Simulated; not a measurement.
Mo₂S₄ (charge −1): single-point calculation

System: Mo₂S₄, charge −1, multiplicity 2.
Method: UKS r2SCAN-D4/def2-TZVPD.

The geometry comes from this level: PBE0-D4/def2-SVP.

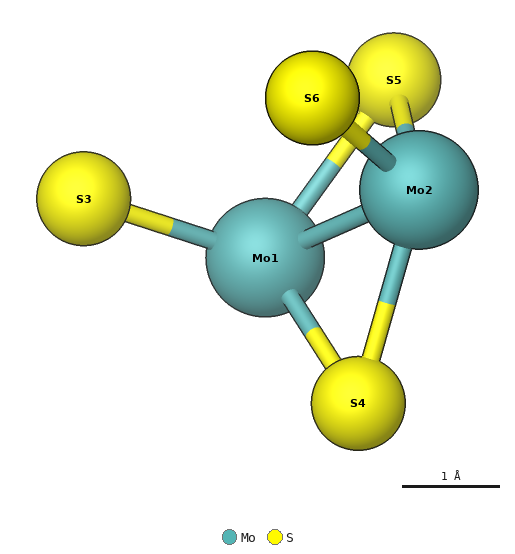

Figure 1. The structure as given in the input (ball-and-stick view, seen at a tilt; atoms are numbered from 1 in the order of the input). Sticks mark near contacts. Bond lengths as drawn: Mo–Mo 2.37 Å and Mo–S 2.11 to 2.30 Å.

Input file:
```yaml
crystal:
  periodic: [false, false, false]
  atoms:
    - {symbol: Mo, position_ang: [0.419274, -0.036452, -1.222373]}
    - {symbol: Mo, position_ang: [0.142190, -0.802649, 1.003096]}
    - {symbol: S, position_ang: [-0.616406, 1.798240, -1.333107]}
    - {symbol: S, position_ang: [-1.049938, -1.737862, -0.730018]}
    - {symbol: S, position_ang: [2.132607, 0.120332, 0.305977]}
    - {symbol: S, position_ang: [-1.027728, 0.658390, 1.976424]}
basis:
  gaussian: {orbitals: def2-TZVPD, initial_orbitals: start.molden}
total_charge: -1
magnetization: {spin_polarized: true, initial_magnetization: 1}
hamiltonian: {xc: r2scan, dispersion: d4}
scf: {omitted_lower_state_checks: [starts]}
output: {orbitals: {seedname: orbitals}}
```

Run on 4 threads of Arm Neoverse V1, 23 GiB of memory available, shared host.

Launched with:
```bash
dft run in.yaml --threads 4 --pin off --events-out ev --progress --plain --max-ram 4787MiB
```

Log:
```
Functional definition: r2SCAN
  name "r2SCAN"
  cite "Furness, Kaplan, Ning, Perdew & Sun, J. Phys. Chem. Lett. 11, 8208 (2020) doi:10.1021/acs.jpclett.0c02405"
  cite "Furness, Kaplan, Ning, Perdew & Sun, J. Phys. Chem. Lett. 11, 9248 (2020) doi:10.1021/acs.jpclett.0c03077"
  parent r2scan
  parameter k0 = 0.174
  parameter k1 = 0.065
  parameter a1 = 4.9479
  exchange = r2scan_x(k0 = k0, k1 = k1, a1 = a1)
  correlation = r2scan_c
these checks for a lower state are left out or cut short: starts
1788 factors; their error is unknown
mean field evaluation 1: about -47062.5640 eV, gradient 8.0e0 eV
mean field evaluation 2: about -47062.6616 eV, gradient 2.0e-1 eV
mean field evaluation 4: about -47062.6314 eV, gradient 1.4e-2 eV
mean field evaluation 8: about -47062.6314 eV, gradient 2.3e-5 eV
mean field evaluation 16: about -47062.6314 eV, gradient 8.2e-6 eV
mean field -47062.63140453 eV, -1729.5198039190 hartree, gradient 8.2e-6 eV, S^2 1.279492; 0 other end points of the search recorded, 0 dependent functions left out
reference -47062.63145239 eV, -1729.5198056778 hartree; 47, 46 occupied and 217, 218 virtual orbitals, 1788 factors
Total energy: -47062.74163469 eV, -1729.5238548027 hartree
Checks for a lower state left out: starts
```

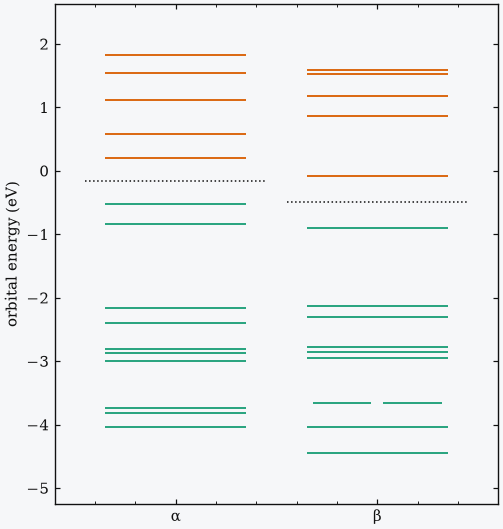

Figure 2. Orbital energies near the frontier for α and β spins; the dotted line parts filled from empty levels, and levels within 0.02 eV of each other stand side by side. α: highest filled −0.52 eV, lowest empty 0.20 eV, 0.72 eV apart; β: highest filled −0.90 eV, lowest empty −0.09 eV, 0.81 eV apart.

Key numbers:

| quantity | value |
| --- | --- |
| outcome | converged |
| total energy | −47062.7416 eV |
| mean-field energy | −47062.6315 eV |
| dispersion energy | −0.1102 eV |
| ⟨S²⟩ | 1.279 |
| SCF solution under orbital rotations | stable |
| HOMO (either spin) | −0.52 eV |
| LUMO (either spin) | −0.09 eV |
| wall time | 80 s (CPU time 5.2 min) |
| peak memory | 1.3 GiB |

Remarks:

⟨S²⟩ is 1.28 against 0.75 for a pure state: the solution is spin-contaminated.
